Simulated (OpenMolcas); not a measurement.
# Pt²⁺ among point charges: CASSCF levels and susceptibility

How does a field of 6 point charges split the states of Pt²⁺, and what χT follows?

Program: OpenMolcas 26.06. Level of theory: state-averaged CASSCF, spin-orbit coupling by RASSI with atomic mean-field integrals. These are calculated values, not measurements, unless marked.

1 further run of the same task is left out (it didn't finish).

## 1. The system

```
Species                           : Pt²⁺ (platinum, Z = 78, 76 electrons)
Basis                             : ANO-RCC-VTZP [8s7p5d3f1g], 84 functions
Scalar Hamiltonian                : DKH2, point nucleus
Inactive shells                   : 1s 2s 2p 3s 3p 3d 4s 4p 4d 4f 5s 5p
Active space                      : 8 electrons in 5 orbitals (5d)
Some configurations of this space : 5d8
Orbitals                          : optimised for each spin and parity, averaged over all roots
```

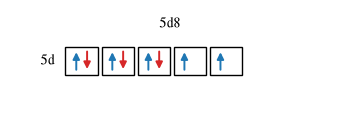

The shells outside the core, filled by Hund's rule for the drawing.

The ion sits among 6 point charges of -1.7 e arranged as a trigonal prism (D3h), 1.87 Å from the ion, with a polar angle of 51.6° against the regular 49.1°. The active orbitals were held to one l.

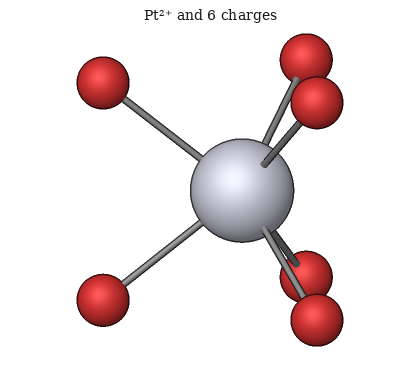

The ion and the point charges (red).

Each step is its own input file, run in one work folder so that later steps find the files of earlier ones. Labels, J, g values, rates, χT and fits are worked out afterwards by a script from the matrices that RASSI stores.

## 2. Basis and integrals

Contents of a.inp:

```
&GATEWAY
Coord
1

Pt 0.0 0.0 0.0
Basis=ANO-RCC-VTZP
Group=NoSym
NoMove
AngMom=0.0 0.0 0.0
AMFI
XField
6 Angstrom 0
1.464594 0.000000 1.162697 -1.700000
-0.732297 1.268376 1.162697 -1.700000
-0.732297 -1.268376 1.162697 -1.700000
1.464594 0.000000 -1.162697 -1.700000
-0.732297 1.268376 -1.162697 -1.700000
-0.732297 -1.268376 -1.162697 -1.700000
&SEWARD
```

The run is started by

```console
$ OMP_NUM_THREADS=1 MOLCAS_MEM=1689 MOLCAS_PROJECT=a pymolcas a.inp > a.log
```

Log:

```text
Basis set label: PT.ANO-RCC...8S7P5D3F1G.

      Electronic valence basis set:
      ------------------
      Associated Effective Charge  78.000000 au
      Associated Actual Charge     78.000000 au
      Nuclear Model: Point charge

      Shell  nPrim  nBasis  Cartesian Spherical Contaminant
         s      24       8        X
         p      21       7        X
         d      15       5                 X
         f      11       3                 X
         g       4       1                 X
                  Relativistic Douglas-Kroll-Hess integrals:
                    - DKH order of Hamiltonian: 2
                    - DKH order of Properties : 0
                  Atomic mean-field integrals
```

## 3. CASSCF: triplets, 10 roots

Contents of a.inp:

```
&RASSCF
FileOrb=start.orb
Symmetry=1
Spin=3
nActEl=8 0 0
Inactive=34
Ras2=5
CIRoot=10 10 1
SDav=10
CIMx=300
Iter=120 100
PrWF=0.3
OrbListing=Nothing
MaxOrb=0
SupSym
1
25 10 11 12 13 14 19 20 21 22 23 35 36 37 38 39 52 53 54 55 56 57 58 59
60 61
>>> COPY $Project.JobIph JOB001
```

start.orb holds the contracted functions of the basis, ordered by shell, or the orbitals of the step before.

Log, shortened:

```text
[...]
      Number of active orbitals                  5
[...]
      Spin quantum number                      1.0
[...]
      Active orbitals                            5
[...]
      Number of CSFs                            10
      Number of root(s) required                10
[...]
      Convergence after 10 iterations
[...]
      Natural orbitals and occupation numbers for root  1
      sym 1:   1.970588   1.029412   2.000000   1.029412   1.970588
      Natural orbitals and occupation numbers for root  2
      sym 1:   1.710417   2.000000   1.710417   1.289583   1.289583
      Natural orbitals and occupation numbers for root  3
      sym 1:   1.710409   1.289591   1.289591   1.710409   2.000000
::    RASSCF root number  1 Total energy: -18400.89883643
::    RASSCF root number  2 Total energy: -18400.85970972
::    RASSCF root number  3 Total energy: -18400.85970970
[...]
::    RASSCF root number  7 Total energy: -18400.81183624
::    RASSCF root number  8 Total energy: -18400.80278349
::    RASSCF root number  9 Total energy: -18400.80278346
::    RASSCF root number 10 Total energy: -18400.76151424
```

## 4. CASSCF: singlets, 15 roots

Contents of a.inp:

```
&RASSCF
FileOrb=start.orb
Symmetry=1
Spin=1
nActEl=8 0 0
Inactive=34
Ras2=5
CIRoot=15 15 1
SDav=15
CIMx=300
Iter=120 100
PrWF=0.3
OrbListing=Nothing
MaxOrb=0
SupSym
1
25 10 11 12 13 14 19 20 21 22 23 35 36 37 38 39 52 53 54 55 56 57 58 59
60 61
>>> COPY $Project.JobIph JOB002
```

Log, shortened:

```text
[...]
      Number of active orbitals                  5
[...]
      Spin quantum number                      0.0
[...]
      Active orbitals                            5
[...]
      Number of CSFs                            15
      Number of root(s) required                15
[...]
      Convergence after  7 iterations
[...]
      Natural orbitals and occupation numbers for root  1
      sym 1:   2.000000   1.023064   1.976936   1.023065   1.976936
      Natural orbitals and occupation numbers for root  2
      sym 1:   1.976936   1.023064   1.976936   1.023064   2.000000
      Natural orbitals and occupation numbers for root  3
      sym 1:   1.805392   1.199625   1.989967   1.199624   1.805392
::    RASSCF root number  1 Total energy: -18400.83949103
::    RASSCF root number  2 Total energy: -18400.83949103
::    RASSCF root number  3 Total energy: -18400.80951278
[...]
::    RASSCF root number 12 Total energy: -18400.75175267
::    RASSCF root number 13 Total energy: -18400.73581272
::    RASSCF root number 14 Total energy: -18400.73581272
::    RASSCF root number 15 Total energy: -18400.64775629
```

## 5. State interaction with spin-orbit coupling

Contents of a.inp:

```
&RASSI
NrOfJobIphs=2 10 15
1 2 3 4 5 6 7 8 9 10
1 2 3 4 5 6 7 8 9 10 11 12 13 14 15
IphNames
JOB001
JOB002
EJob
SpinOrbit
DIPRint=1.0
SOCoupling=1000.0
Subsets=2
Property=9
'ANGMOM' 1 'ANGMOM' 2 'ANGMOM' 3 'MLTPL  1' 1 'MLTPL  1' 2 'MLTPL  1' 3
'AMFI' 1 'AMFI' 2 'AMFI' 3
SOProperty=3
'ANGMOM' 1 'ANGMOM' 2 'ANGMOM' 3
```

Log:

```text
SPIN-FREE ENERGIES:
  (Shifted by EMIN (a.u.) =     -18400.8988364303)

 SF State       Relative EMIN(au)   Rel lowest level(eV)    D:o, cm**(-1)      L_eff

     1             0.0000000000        0.0000000000              0.0000         2.9
     2             0.0391267146        1.0646921423           8587.3213         3.0
     3             0.0391267322        1.0646926226           8587.3251         3.0
     4             0.0398803104        1.0851985298           8752.7164         3.0
     5             0.0398803104        1.0851985298           8752.7164         3.0
    11             0.0593453994        1.6148705846          13024.8097         3.0
    12             0.0593453994        1.6148705846          13024.8097         3.0
     6             0.0870001739        2.3673953350          19094.3311         3.0
     7             0.0870001912        2.3673958067          19094.3349         3.0
    13             0.0893236468        2.4306202532          19604.2744         3.1
    14             0.0900516716        2.4504308188          19764.0574         2.0
    15             0.0900516855        2.4504311956          19764.0605         2.0
     8             0.0960529429        2.6137337282          21081.1842         1.0
     9             0.0960529662        2.6137343639          21081.1894         1.0
    16             0.1142791352        3.1096936888          25081.3711         4.0
    17             0.1142791555        3.1096942397          25081.3755         4.0
    18             0.1175999895        3.2000587369          25810.2143         4.0
    19             0.1175999895        3.2000587369          25810.2143         4.0
    10             0.1373221866        3.7367270588          30138.7363         1.2
    20             0.1413386471        3.8460205181          31020.2475         2.9
    21             0.1470837494        4.0023527149          32281.1517         3.3
    22             0.1470837652        4.0023531459          32281.1552         3.3
    23             0.1630237151        4.4361012800          35779.5698         4.0
    24             0.1630237151        4.4361012800          35779.5698         4.0
    25             0.2510801387        6.8322386338          55105.7209         0.7
     Dipole printing threshold changed to   1.00000000E+00

++ Dipole transition strengths (spin-free states):
   -----------------------------------------------
     for osc. strength at least  1.00000000E+00

  ( Max oscillator strength is only    1.8717702748321534E-036 )
--
Eigenvalues of complex Hamiltonian:
   -----------------------------------
  (Shifted by EMIN (a.u.) =     -18400.8988364303)

 SO State       Relative EMIN(au)   Rel lowest level(eV)    D:o, cm**(-1)     J-value

     1            -0.0217637230        0.0000000000              0.0000         3.8
     2            -0.0161988518        0.1514278617           1221.3481         3.6
     3            -0.0161988474        0.1514279799           1221.3490         3.6
     4             0.0059908761        0.7552411172           6091.4304         1.5
     5             0.0059908761        0.7552411172           6091.4304         1.5
     6             0.0117599346        0.9122251972           7357.5924         3.2
     7             0.0117599410        0.9122253707           7357.5938         3.2
     8             0.0278999403        1.3514171251          10899.9142         2.5
     9             0.0278999403        1.3514171251          10899.9142         2.5
    10             0.0326772879        1.4814153753          11948.4208         2.6
    11             0.0326772965        1.4814156109          11948.4227         2.6
    12             0.0394154510        1.6647701348          13427.2767         2.0
    13             0.0394154607        1.6647703987          13427.2788         2.0
    14             0.0490863574        1.9279289031          15549.7953         3.0
    15             0.0511556608        1.9842375191          16003.9549         2.1
    16             0.0664708665        2.4009854963          19365.2540         2.2
    17             0.0664708810        2.4009858916          19365.2572         2.2
    18             0.0676851237        2.4340271170          19631.7527         2.2
    19             0.0676851299        2.4340272853          19631.7540         2.2
    20             0.0729679275        2.5777795333          20791.1941         1.8
    21             0.0729679275        2.5777795333          20791.1941         1.8
    22             0.0747088469        2.6251523630          21173.2817         2.2
    23             0.0947055564        3.1692905482          25562.0522         1.8
    24             0.0947055615        3.1692906877          25562.0533         1.8
    25             0.1018274745        3.3630878138          27125.1325         1.8
    26             0.1018274869        3.3630881498          27125.1352         1.8
    27             0.1027133599        3.3871939837          27319.5619         2.3
    28             0.1027133659        3.3871941454          27319.5632         2.3
    29             0.1062857569        3.4844038568          28103.6124         1.0
    30             0.1145525717        3.7093553471          29917.9685         2.7
    31             0.1180024802        3.8032321394          30675.1359         3.8
    32             0.1180024988        3.8032326455          30675.1400         3.8
    33             0.1201009575        3.8603346179          31135.6985         2.1
    34             0.1234201783        3.9506552168          31864.1832         2.8
    35             0.1234201783        3.9506552168          31864.1832         2.8
    36             0.1354511584        4.2780348611          34504.6781         1.6
    37             0.1354511663        4.2780350782          34504.6799         1.6
    38             0.1457948524        4.5595011148          36774.8566         1.7
    39             0.1457948644        4.5595014417          36774.8592         1.7
    40             0.1631005682        5.0304136314          40573.0222         2.2
    41             0.1631005806        5.0304139698          40573.0249         2.2
Weights of the five most important spin-orbit-free states for each spin-orbit state.

 SO State  Total energy (au)           Spin-free states, spin, and weights
 -------------------------------------------------------------------------------------------------------
    1        -0.021764       1 1.0  0.7676    2 1.0  0.1005    3 1.0  0.1005   13 0.0  0.0249   20 0.0  0.0054
    2        -0.016199       1 1.0  0.7660    2 1.0  0.1925   16 0.0  0.0176   15 0.0  0.0109    6 1.0  0.0058
    3        -0.016199       1 1.0  0.7660    3 1.0  0.1925   17 0.0  0.0176   14 0.0  0.0109    6 1.0  0.0058
    4         0.005991       4 1.0  0.4912    5 1.0  0.4912   23 0.0  0.0088   24 0.0  0.0088    2 1.0  0.0000
    5         0.005991       4 1.0  0.4912    5 1.0  0.4912   24 0.0  0.0088   23 0.0  0.0088    2 1.0  0.0000
    6         0.011760       2 1.0  0.3230    3 1.0  0.3230   12 0.0  0.1835    6 1.0  0.0897    4 1.0  0.0315
    7         0.011760       3 1.0  0.3230    2 1.0  0.3230   11 0.0  0.1835    7 1.0  0.0897    5 1.0  0.0315
    8         0.027900       5 1.0  0.7363    6 1.0  0.1148    7 1.0  0.1148   19 0.0  0.0340    4 1.0  0.0001
    9         0.027900       4 1.0  0.7363    6 1.0  0.1148    7 1.0  0.1148   18 0.0  0.0340    5 1.0  0.0001
   10         0.032677       2 1.0  0.5951   15 0.0  0.1853    1 1.0  0.1322    9 1.0  0.0351   10 1.0  0.0213
   11         0.032677       3 1.0  0.5951   14 0.0  0.1853    1 1.0  0.1322    8 1.0  0.0351   10 1.0  0.0213
   12         0.039415      11 0.0  0.3844    2 1.0  0.1039    3 1.0  0.1039    4 1.0  0.1005    5 1.0  0.1005
```

Time for these steps: 8.4 s (1 thread, shared host).

States without spin-orbit coupling:

| state | degeneracy | E (cm-1) | free-ion L (%) |
| --- | --- | --- | --- |
| 3A2 | 1 | 0 | F (92) |
| 3E | 2 | 8587 | F (100) |
| triplet | 2 | 8753 | F (100) |
| 1E | 2 | 13025 | D (58) |
| 3E | 2 | 19094 | F (100) |
| 1A1 | 1 | 19604 | G (54) |
| 1E | 2 | 19764 | D (100) |
| 3E | 2 | 21081 | P (100) |
| 1E | 2 | 25081 | G (100) |
| singlet | 2 | 25810 | G (100) |
| 3A2 | 1 | 30139 | P (92) |
| 1A1 | 1 | 31020 | D (58) |
| 1E | 2 | 32281 | G (58) |
| 1E | 2 | 35780 | G (100) |
| 1A1 | 1 | 55106 | S (93) |

With spin-orbit coupling:

```
E (cm-1)  Degeneracy  Label  2S+1               g
     0.0           1     A1     3                
    1221           2      E     3  0.00 0.00 3.51
    6091           2      E     3  0.00 0.00 9.97
    7358           2      E     3  0.00 0.00 5.20
   10900           2            3  0.00 0.00 6.46
   11948           2      E     3  0.00 0.00 2.28
   13427           2      E     3  0.00 0.00 4.29
   15550           1     A2     3                
   16004           1     A1     3                
   19365           2      E     3  0.00 0.00 1.76
   19632           2      E     3  0.00 0.00 3.49
   20791           2            3  0.00 0.00 7.38
   21173           1     A1     3                
   25562           2      E     3  0.00 0.00 5.21
   27125           2      E     3  0.00 0.00 1.43
   27320           2      E     3  0.00 0.00 3.78
   28104           1     A2     3                
   29918           1     A1     1                
   30675           2      E     1  0.00 0.00 2.01
   31136           1     A1     3                
   31864           2            1  0.00 0.00 6.17
   34505           2      E     3  0.00 0.00 1.91
   36775           2      E     3  0.00 0.00 3.10
   40573           2      E     1  0.00 0.00 4.03
```

Labels of spin-orbit levels are those of the rotation subgroup (D3 for D3h). Principal g values are given for doublets only; a zero marks a field direction without first-order Zeeman splitting.

Powder χT (cm³ K/mol): 0.01 at 2 K, 0.02 at 5 K, 0.04 at 10 K, 0.07 at 20 K, 0.18 at 50 K, 0.36 at 100 K, 0.54 at 150 K, 0.72 at 200 K, 0.89 at 250 K, 1.07 at 300 K.

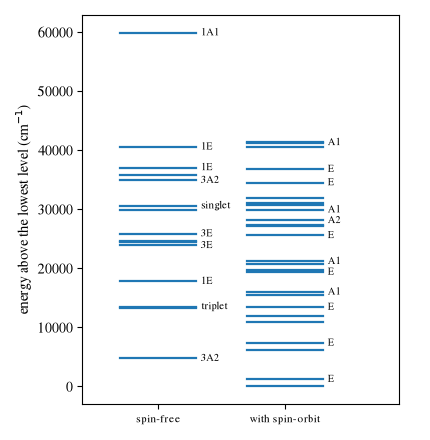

The states in the field without (left) and with (right) spin-orbit coupling.

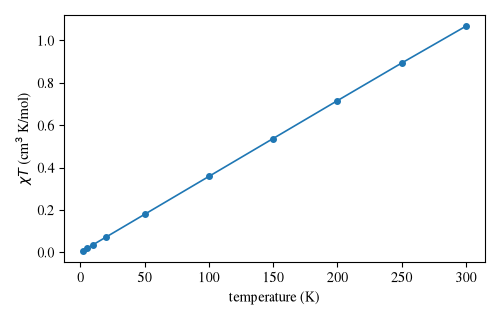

χT against temperature.

Orbitals of the lowest block (energies include the constant potential of the surroundings):

| shell | space | energy (hartree) | mean occupation | ⟨r²⟩ (bohr²) |
| --- | --- | --- | --- | --- |
| 1s | inactive | -2888.1780 | 2.000 | 0.000375 |
| 2s | inactive | -511.5785 | 2.000 | 0.00612 |
| 2p | inactive | -445.3447 | 6.000 | 0.00512 |
| 3s | inactive | -121.0758 | 2.000 | 0.0398 |
| 3p | inactive | -101.3274 | 6.000 | 0.0407 |
| 3d | inactive | -78.8211 | 10.000 | 0.0340 |
| 4s | inactive | -25.7163 | 2.000 | 0.195 |
| 4p | inactive | -19.0879 | 6.000 | 0.220 |
| 4d | inactive | -10.6611 | 10.000 | 0.253 |
| 4f | inactive | -1.3011 | 14.000 | 0.318 |
| 5s | inactive | -2.3395 | 2.000 | 1.05 |
| 5p | inactive | -0.4939 | 6.000 | 1.38 |
| 5d | RAS2 |  | 8.000 | 2.99 |

## 6. What came out

| quantity | value |
| --- | --- |
| method | CASSCF |
| spin-free ground state | 3A2, 1-fold in its orbital part |
| first state of the same spin within the active space | 3E at 8590 cm⁻¹ |
| lowest level | 1-fold A1 |
| next level | 1221.3 cm⁻¹ |
| χT at 300 K | 1.07 cm³ K/mol |
| effective moment at 300 K | 2.92 μB |

**Reading.** The spin-free ground state (3A2) comes to 92 % from free-ion F terms and keeps the highest spin of the shell. χT at 300 K is 1.07, against 1.00 cm³ K/mol for the spin alone; near agreement at one temperature doesn't show that the orbital moment is quenched. The field of point charges can differ much from that of real complexes. Point charges carry no covalency, so the field is a model and not that of real ligands.

The OpenMolcas run behind this took 8.4 s of wall time on one thread (processor not recorded).
